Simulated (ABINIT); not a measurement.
**How the form of the self-energy moves the gap of Te2Mo (P6_3/mmc)**

How much does the gap of Te2Mo (P6_3/mmc) depend on the approximation to the self-energy?

Calculated with ABINIT 10.8.3; PBE and many-body steps on it, plane waves.

**The experiments to reproduce.**

- Gap 0.96 ± 0.02 eV: smallest (indirect) quasiparticle gap from STS band onsets; scanning tunneling spectroscopy; 77 K; bulk crystal (um-thick flakes cleaved in ultrahigh vacuum) (“Surface transport and band gap structure of exfoliated 2H-MoTe2 crystals”, 2014, arxiv:1407.1219).

- Gap 1.06 eV: direct gap at K (A transition); photoreflectance; 295 K; bulk crystal (commercial Bridgman-grown bulk crystal) (“Photoacoustic and modulated reflectance studies of indirect and direct band gap in van der Waals crystals”, 2017, pmc:5684221).

- Gap 0.88 ± 0.05 eV: indirect optical gap from extrapolated square root of absorption; phonon energy not resolved; optical transmission spectroscopy; 300 K; bulk crystal (exfoliated flakes 32 nm to 20 um thick, from chemical vapour transport crystal) (“Surface transport and band gap structure of exfoliated 2H-MoTe2 crystals”, 2014, arxiv:1407.1219).

- Gap 1.03 eV: direct optical gap (A exciton hot luminescence) from PL; photoluminescence; 300 K; bulk crystal (thick exfoliated flake, about 50 layers or more) (“Direct versus indirect band gap emission and exciton-exciton annihilation in atomically thin molybdenum ditelluride (MoTe2)”, 2016, arxiv:1602.03071).

- Gap 0.94 eV: indirect optical gap from PL (phonon-assisted emission peak); photoluminescence; 300 K; bulk crystal (thick exfoliated flake, about 50 layers or more) (“Direct versus indirect band gap emission and exciton-exciton annihilation in atomically thin molybdenum ditelluride (MoTe2)”, 2016, arxiv:1602.03071).

This is a selection; 1 further report is not listed.

### 1. Starting point

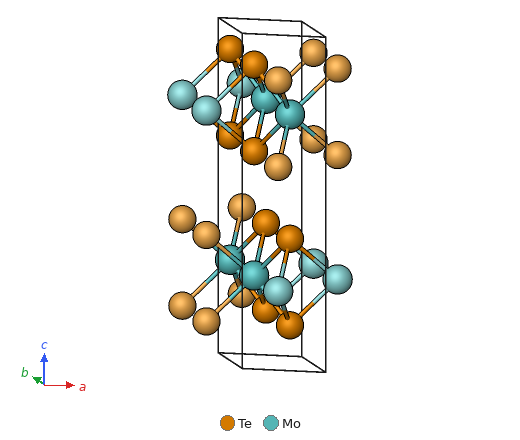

The starting structure, seen slightly off an axis (tellurium orange, molybdenum teal). 1×2×1 cells are drawn. Some periodic images of atoms are drawn too.

Structure file:

```cif
data_structure
_symmetry_space_group_name_H-M 'P 1'
_symmetry_Int_Tables_number 1
_cell_length_a 3.5182
_cell_length_b 3.5182
_cell_length_c 13.9736
_cell_angle_alpha 90.000
_cell_angle_beta 90.000
_cell_angle_gamma 120.000
_cell_volume 149.79
loop_
_atom_site_label
_atom_site_type_symbol
_atom_site_fract_x
_atom_site_fract_y
_atom_site_fract_z
_atom_site_occupancy
Te1 Te 0.33333 0.66667 0.62100 1
Te2 Te 0.66667 0.33333 0.12100 1
Te3 Te 0.33333 0.66667 0.87900 1
Te4 Te 0.66667 0.33333 0.37900 1
Mo5 Mo 0.33333 0.66667 0.25000 1
Mo6 Mo 0.66667 0.33333 0.75000 1
```

The cell and positions come from the Crystallography Open Database and are kept as given unless a step says otherwise. Spin-orbit coupling is left out unless a step names it.

### 2. Empty states on the mesh, 3×3×1 mesh, 277 bands

This step: ABINIT 10.8.3; DFT, PBE, plane waves, norm-conserving pseudopotentials.

The sums over transitions need many empty states on a uniform mesh; this step solves for them.

Contents of run.abi:

```
acell 3*1.0 Angstrom
rprim 
  3.518200000003 -0.000000000001 0.000000000000
  -1.759100000001 3.046850575598 0.000000000000
  0.000000000000 0.000000000000 13.973600000000
ntypat 2
znucl 52 42
natom 6
typat 1 1 1 1 2 2
xred 
  0.333333333333 0.666666666667 0.621000000000
  0.666666666667 0.333333333333 0.121000000000
  0.333333333333 0.666666666667 0.879000000000
  0.666666666667 0.333333333333 0.379000000000
  0.333333333333 0.666666666667 0.250000000000
  0.666666666667 0.333333333333 0.750000000000
pp_dirpath "pseudos"
pseudos "Te.upf, Mo.upf"
ecut 36
ngkpt 3 3 1
nshiftk 1
shiftk 0 0 0
kptopt 1
chksymbreak 0
iscf -2
irdden 1
istwfk *1
nband 277
nbdbuf 24
tolwfr 1e-09
nstep 60
prtvol 0
indata_prefix "in"
outdata_prefix "out"
tmpdata_prefix "tmp"
```

On the command line:

```
> OMP_NUM_THREADS=1 mpirun -n 8 abinit run.abi > log
```

Numbers of over 12 decimals in the logs are rounded to 6 here.

Output:

```text
.Version 10.8.3 of ABINIT. v10.8.2 released Aug 2026.

 Symmetries : space group P6_3/m m c (#194); Bravais hP (primitive hexag.)
[... echo of the input left out ...]
== DATASET  1 ==================================================================
-   mpi_nproc: 8, omp_nthreads: 1 (-1 if OMP is not activated)
-    --> not optimal distribution: autoparal keyword recommended in input file <--

--- !DatasetInfo
iteration_state: {dtset: 1, }
dimensions: {natom: 6, nkpt: 3, mband: 277, nsppol: 1, nspinor: 1, nspden: 1, mpw: 10515, }
cutoff_energies: {ecut:  36.0, pawecutdg:  -1.0, }
[...]
2.54615    2.54917    2.55321    2.58591    2.58591    2.60215    2.60215    2.61487
   2.61487    2.64642    2.64778    2.65420    2.65423    2.67443    2.68527    2.68723
   2.68810    2.69522    2.70234    2.71231    2.71346
 prteigrs : prtvol=0 or 1, do not print more k-points.

== END DATASET(S) ==============================================================
================================================================================

 -outvars: echo values of variables after computation  --------
            nband         277
             nkpt           3
          spgroup         194
 [... the other variables as echoed above ...]

 Calculation completed.
```

It took 3.2 min on 8 MPI ranks of Intel Xeon Platinum 8488C (Sapphire Rapids), shared host; peak memory 0.82 GiB; 26 min of CPU time.

This step gave:

```yaml
gap: 0.9565 eV
k_of_the_valence_top: 0, 0, 0
k_of_the_conduction_bottom: 0.3333, 0.3333, 0
least_direct_gap: 1.038 eV
k_points_computed: 3
lowest_point_of_the_top_converged_band_above_the_valence_top: 60.4539 eV
```

On this mesh the gap is 0.956 eV.

The density comes from a self-consistent run that is not shown.

### 3. Screening, 3×3×1 mesh, 253 bands, screening to 152.4 eV

The RPA dielectric matrix is built and inverted for each q.

This step: RPA screening on PBE, plane waves, norm-conserving pseudopotentials.

run.abi: that of step 2 with these lines changed.

```diff
@@ -24,10 +24,11 @@
 chksymbreak 0
-iscf -2
-irdden 1
 istwfk *1
-nband 277
-nbdbuf 24
-tolwfr 1e-09
-nstep 60
-prtvol 0
+occopt 1
+irdwfk 1
+optdriver 3
+nband 253
+ecuteps 5.6
+inclvkb 2
+awtr 1
+symchi 1
 indata_prefix "in"
```

Output:

```text
.Version 10.8.3 of ABINIT. v10.8.2 released Aug 2026.

 Symmetries : space group P6_3/m m c (#194); Bravais hP (primitive hexag.)
[... echo of the input left out ...]
== DATASET  1 ==================================================================
-   mpi_nproc: 8, omp_nthreads: 1 (-1 if OMP is not activated)

--- !DatasetInfo
iteration_state: {dtset: 1, }
dimensions: {natom: 6, nkpt: 3, mband: 253, nsppol: 1, nspinor: 1, nspden: 1, mpw: 10515, }
cutoff_energies: {ecut:  36.0, pawecutdg:  -1.0, }
electrons: {nelect:   9.20000000E+01, charge:   0.00000000E+00, occopt:   1.00000000E+00, tsmear:   1.00000000E-02, }

 SCREENING: Calculation of the susceptibility and dielectric matrices

 Based on a program developped by R.W. Godby, V. Olevano, G. Onida, and L. Reining.
 Incorporated in ABINIT by V. Olevano, G.-M. Rignanese, and M. Torrent.
.Using double precision arithmetic ; gwpc =  8

[... cell and pseudopotentials left out ...]
--------------------------------------------------------------------------------

 ==== K-mesh for the wavefunctions ====
 Number of points in the irreducible wedge :     3
[... list of points left out ...]
 Together with 24 symmetry operations and time-reversal symmetry
 yields     9 points in the full Brillouin Zone.

 ==== Q-mesh for the screening function ====
 Number of points in the irreducible wedge :     3
[... list of points left out ...]
 Together with 24 symmetry operations and time-reversal symmetry
 yields     9 points in the full Brillouin Zone.

 setmesh: FFT mesh size selected  =    24x   24x  100
          total number of points  =        57600

 vcoul_init : cutoff-mode = AUXILIARY_FUNCTION
 q-points for optical limit:   1
     1)      0.000010    0.000020    0.000030

- screening: taking advantage of time-reversal symmetry
- Maximum band index for partially occupied states nbvw = 46
- Remaining bands to be divided among processors   nbcw = 207
- Number of bands treated by each node ~25

 Number of electrons calculated from density =   92.0000; Expected =   92.0000
 average of density, n =  0.091015
 r_s =    1.3791
 omega_plasma =   29.1012 [eV]

 calculating chi0 at frequencies [eV] :
  1    0.000000E+00    0.000000E+00
  2    0.000000E+00    2.910122E+01

--------------------------------------------------------------------------------
  q-point number  1        q = ( 0.000000, 0.000000, 0.000000) [r.l.u.]
--------------------------------------------------------------------------------
[... chi0 elements left out ...]
 For q-point:  0.000010 0.000020 0.000030
  dielectric constant =  20.2985
  dielectric constant without local fields =  23.1114

  Average fulfillment of the sum rule on Im[epsilon] for q-point    1 :     83.28  [%]
[... wings left out ...]
  q-point number  2        q = ( 0.333333, 0.000000, 0.000000) [r.l.u.]
--------------------------------------------------------------------------------
[... chi0 elements left out ...]
  Average fulfillment of the sum rule on Im[epsilon] for q-point    2 :     77.87  [%]

 [... 1 further q-points ...]
```

Wall time 85 s (8 MPI ranks); peak memory 3.1 GiB.

Numbers from this step:

```
ε∞ with local fields, on this mesh, along the program's q direction : 20.30
the same without local fields                                       : 23.11
plasma frequency                                                    : 29.10 eV
plane waves in the screening matrix                                 : 665
```

Local fields lower ε∞ by 12 %. On a Γ-centred mesh this coarse the value itself is usually too large, while a short band sum pulls it down.

### 4. G0W0, Godby-Needs plasmon pole

The self-energy is evaluated for the states that the input lists, and the levels follow from it, in one-shot runs by the linearised quasiparticle equation.

This step: G0W0 on PBE, plane waves, norm-conserving pseudopotentials.

run.abi: that of step 3 with these lines changed.

```diff
@@ -27,8 +27,17 @@
 irdwfk 1
-optdriver 3
+optdriver 4
 nband 253
+gwcalctyp 0
+ecutsigx 36
+symsigma 1
+nkptgw 2
+kptgw 
+  0.0000000000 0.0000000000 0.0000000000
+  0.3333333333 0.3333333333 0.0000000000
+bdgw 
+  45 48
+  45 48
 ecuteps 5.6
-inclvkb 2
-awtr 1
-symchi 1
+irdscr 1
+ppmodel 1
 indata_prefix "in"
```

Output:

```text
.Version 10.8.3 of ABINIT. v10.8.2 released Aug 2026.

 Symmetries : space group P6_3/m m c (#194); Bravais hP (primitive hexag.)
[... echo of the input left out ...]
== DATASET  1 ==================================================================
-   mpi_nproc: 8, omp_nthreads: 1 (-1 if OMP is not activated)

--- !DatasetInfo
iteration_state: {dtset: 1, }
dimensions: {natom: 6, nkpt: 3, mband: 253, nsppol: 1, nspinor: 1, nspden: 1, mpw: 10515, }
cutoff_energies: {ecut:  36.0, pawecutdg:  -1.0, }
electrons: {nelect:   9.20000000E+01, charge:   0.00000000E+00, occopt:   1.00000000E+00, tsmear:   1.00000000E-02, }

 SIGMA: Calculation of the GW corrections

 Based on a program developped by R.W. Godby, V. Olevano, G. Onida, and L. Reining.
 Incorporated in ABINIT by V. Olevano, G.-M. Rignanese, and M. Torrent.
.Using double precision arithmetic ; gwpc =  8

[... cell and pseudopotentials left out ...]
--------------------------------------------------------------------------------

 ==== K-mesh for the wavefunctions ====
 Number of points in the irreducible wedge :     3
[... list of points left out ...]
 Together with 24 symmetry operations and time-reversal symmetry
 yields     9 points in the full Brillouin Zone.

 ==== Q-mesh for screening function ====
 Number of points in the irreducible wedge :     3
[... list of points left out ...]
 Together with 24 symmetry operations and time-reversal symmetry
 yields     9 points in the full Brillouin Zone.

 vcoul_init : cutoff-mode = AUXILIARY_FUNCTION
 q-points for optical limit:   1
     1)      0.000010    0.000020    0.000030
 setmesh: FFT mesh size selected  =    32x   32x  144
          total number of points  =       147456

 Number of electrons calculated from density =   92.0000; Expected =   92.0000
 average of density, n =  0.091015
 r_s =    1.3791
 omega_plasma =   29.1012 [eV]

 === KS Band Gaps ===
  >>>> For spin  1
   Minimum direct gap =   1.0377 [eV], located at k-point      :   0.3333  0.3333  0.0000
   Fundamental gap    =   0.9565 [eV], Top of valence bands at :   0.0000  0.0000  0.0000
                                       Bottom of conduction at :   0.3333  0.3333  0.0000
 SIGMA fundamental parameters:
 PLASMON POLE MODEL  1
 number of plane-waves for SigmaX                10361
 number of plane-waves for SigmaC and W            665
 number of plane-waves for wavefunctions         10361
 number of bands                                   253
 number of independent spin polarizations            1
 number of spinorial components                      1
 number of k-points in IBZ                           3
 number of q-points in IBZ                           3
 number of symmetry operations                      24
 number of k-points in BZ                            9
 number of q-points in BZ                            9
 number of frequencies for dSigma/dE                 9
 frequency step for dSigma/dE [eV]                0.25
 number of omega for Sigma on real axis              0
 max omega for Sigma on real axis  [eV]           0.00
 zcut for avoiding poles [eV]                     0.10

 EPSILON^-1 parameters (SCR file):
 dimension of the eps^-1 matrix on file            665
 dimension of the eps^-1 matrix used               665
 number of plane-waves for wavefunctions         10361
 number of bands                                   253
 number of q-points in IBZ                           3
 number of frequencies                               2
 number of real frequencies                          1
 number of imag frequencies                          1

 matrix elements of self-energy operator (all in [eV])

 Perturbative Calculation

--- !SelfEnergy_ee
iteration_state: {dtset: 1, }
kpoint     : [   0.000,    0.000,    0.000, ]
spin       : 1
KS_gap     :    2.886
QP_gap     :    2.720
Delta_QP_KS:   -0.166
data: !SigmaeeData |
     Band     E0 <VxcDFT>   SigX SigC(E0)      Z dSigC/dE  Sig(E)    E-E0       E
       45   7.652 -12.579 -15.438   1.761   0.797  -0.255 -13.454  -0.875   6.777
       46   7.987 -15.979 -16.763   0.786   0.772  -0.296 -15.977   0.002   7.989
       47  10.873 -14.174 -10.765  -3.617   0.789  -0.268 -14.338  -0.164  10.709
       48  10.873 -14.174 -10.765  -3.617   0.789  -0.268 -14.338  -0.164  10.709

--- !SelfEnergy_ee
iteration_state: {dtset: 1, }
kpoint     : [   0.333,    0.333,    0.000, ]
spin       : 1
KS_gap     :    1.038
QP_gap     :    1.519
Delta_QP_KS:    0.482
data: !SigmaeeData |
     Band     E0 <VxcDFT>   SigX SigC(E0)      Z dSigC/dE  Sig(E)    E-E0       E
       45   7.669 -15.398 -16.611   1.275   0.769  -0.301 -15.350   0.048   7.717
       46   7.906 -16.094 -17.248   1.253   0.767  -0.303 -16.018   0.076   7.982
       47   8.943 -16.955 -12.267  -3.957   0.763  -0.311 -16.397   0.558   9.501
       48   8.943 -16.955 -12.267  -3.957   0.763  -0.311 -16.397   0.558   9.501

== END DATASET(S) ==============================================================
================================================================================

 -outvars: echo values of variables after computation  --------
           etotal      0.0000000000E+00
            nband         253
             nkpt           3
          spgroup         194
 [... the other variables as echoed above ...]

 Calculation completed.
```

The job ended after 24 s (8 MPI ranks; peak memory 2.5 GiB; 3.2 min of CPU time).

This step gave:

- G0W0 gap on the points computed: 1.512 eV
- starting gap on the mesh: 0.9565 eV
- k of the valence top: 0, 0, 0
- k of the conduction bottom: 0.3333, 0.3333, 0
- Z at the valence top: 0.772
- Z at the conduction bottom: 0.763
- least direct G0W0 gap on the computed points: 1.519 eV

The gap on the mesh goes from 0.96 eV to 1.51 eV, a correction of +0.56 eV.

### 5. G0W0, Hybertsen-Louie plasmon pole

run.abi: that of step 4 with these lines changed.

```diff
@@ -41,3 +41,3 @@
 irdscr 1
-ppmodel 1
+ppmodel 2
 indata_prefix "in"
```

Output:

```text
.Version 10.8.3 of ABINIT. v10.8.2 released Aug 2026.

 Symmetries : space group P6_3/m m c (#194); Bravais hP (primitive hexag.)
[... echo of the input left out ...]
== DATASET  1 ==================================================================
-   mpi_nproc: 8, omp_nthreads: 1 (-1 if OMP is not activated)

--- !DatasetInfo
iteration_state: {dtset: 1, }
dimensions: {natom: 6, nkpt: 3, mband: 253, nsppol: 1, nspinor: 1, nspden: 1, mpw: 10515, }
cutoff_energies: {ecut:  36.0, pawecutdg:  -1.0, }
electrons: {nelect:   9.20000000E+01, charge:   0.00000000E+00, occopt:   1.00000000E+00, tsmear:   1.00000000E-02, }

 SIGMA: Calculation of the GW corrections

 Based on a program developped by R.W. Godby, V. Olevano, G. Onida, and L. Reining.
 Incorporated in ABINIT by V. Olevano, G.-M. Rignanese, and M. Torrent.
.Using double precision arithmetic ; gwpc =  8

[... cell and pseudopotentials left out ...]
--------------------------------------------------------------------------------

 ==== K-mesh for the wavefunctions ====
 Number of points in the irreducible wedge :     3
[... list of points left out ...]
 Together with 24 symmetry operations and time-reversal symmetry
 yields     9 points in the full Brillouin Zone.

 ==== Q-mesh for screening function ====
 Number of points in the irreducible wedge :     3
[... list of points left out ...]
 Together with 24 symmetry operations and time-reversal symmetry
 yields     9 points in the full Brillouin Zone.

 vcoul_init : cutoff-mode = AUXILIARY_FUNCTION
 q-points for optical limit:   1
     1)      0.000010    0.000020    0.000030
 setmesh: FFT mesh size selected  =    32x   32x  144
          total number of points  =       147456

 Number of electrons calculated from density =   92.0000; Expected =   92.0000
[...]
number of omega for Sigma on real axis              0
 max omega for Sigma on real axis  [eV]           0.00
 zcut for avoiding poles [eV]                     0.10

 EPSILON^-1 parameters (SCR file):
 dimension of the eps^-1 matrix on file            665
 dimension of the eps^-1 matrix used               665
 number of plane-waves for wavefunctions         10361
 number of bands                                   253
 number of q-points in IBZ                           3
 number of frequencies                               2
 number of real frequencies                          1
 number of imag frequencies                          1

 matrix elements of self-energy operator (all in [eV])

 Perturbative Calculation

--- !SelfEnergy_ee
iteration_state: {dtset: 1, }
kpoint     : [   0.000,    0.000,    0.000, ]
spin       : 1
KS_gap     :    2.886
QP_gap     :    2.767
Delta_QP_KS:   -0.119
data: !SigmaeeData |
     Band     E0 <VxcDFT>   SigX SigC(E0)      Z dSigC/dE  Sig(E)    E-E0       E
       45   7.652 -12.579 -15.438   1.517   0.847  -0.181 -13.715  -1.136   6.516
       46   7.987 -15.979 -16.763   0.581   0.834  -0.199 -16.148  -0.169   7.818
       47  10.873 -14.174 -10.765  -3.750   0.844  -0.185 -14.462  -0.287  10.585
[...]
--- !SelfEnergy_ee
iteration_state: {dtset: 1, }
kpoint     : [   0.333,    0.333,    0.000, ]
spin       : 1
KS_gap     :    1.038
QP_gap     :    1.626
Delta_QP_KS:    0.588
data: !SigmaeeData |
     Band     E0 <VxcDFT>   SigX SigC(E0)      Z dSigC/dE  Sig(E)    E-E0       E
[...]
47   8.943 -16.955 -12.267  -4.114   0.829  -0.207 -16.479   0.476   9.419
       48   8.943 -16.955 -12.267  -4.114   0.829  -0.207 -16.479   0.476   9.419

== END DATASET(S) ==============================================================
================================================================================

 -outvars: echo values of variables after computation  --------
           etotal      0.0000000000E+00
            nband         253
             nkpt           3
          spgroup         194
 [... the other variables as echoed above ...]

 Calculation completed.
```

Wall time 24 s (8 MPI ranks); peak memory 2.4 GiB.

Numbers from this step:

```yaml
g0w0_gap_on_the_points_computed: 1.601 eV
starting_gap_on_the_mesh: 0.9565 eV
k_of_the_valence_top: 0, 0, 0
k_of_the_conduction_bottom: 0.3333, 0.3333, 0
z_at_the_valence_top: 0.834
z_at_the_conduction_bottom: 0.829
least_direct_g0w0_gap_on_the_computed_points: 1.626 eV
```

Against G0W0 in ABINIT (3×3×1 mesh, 253 bands, screening to 152.4 eV, Godby-Needs plasmon pole), the gap moves by +0.089 eV.

(Continued in part 2 of 2.)

[Paths, hosts, dates, memory and timing lines, banners, echoed tables and standing remarks are left out of the program output.]

[Logs are printed without paths, hosts, clocks, repeated set-up lines and the standing remarks that a program may print on its own settings, such as how far it seeks lower states.]

[Runs of the session that timed out or met a known fault of the program may be left out.]

[Hosts, paths, dates, database ids (printed as entryN), source tags and the programs' standing remarks are cut or masked in the printed files.]

[G0W0 gaps are taken among the corrected bands and points alone; a level outside them can change the order at an edge.]

[Where the unnamed code stands beside ABINIT at settings called matched, ABINIT's density can come from a denser mesh and the files from another edition; pairs whose starting gaps differed by over 0.03 eV were left out, so agreement reads better than it is.]
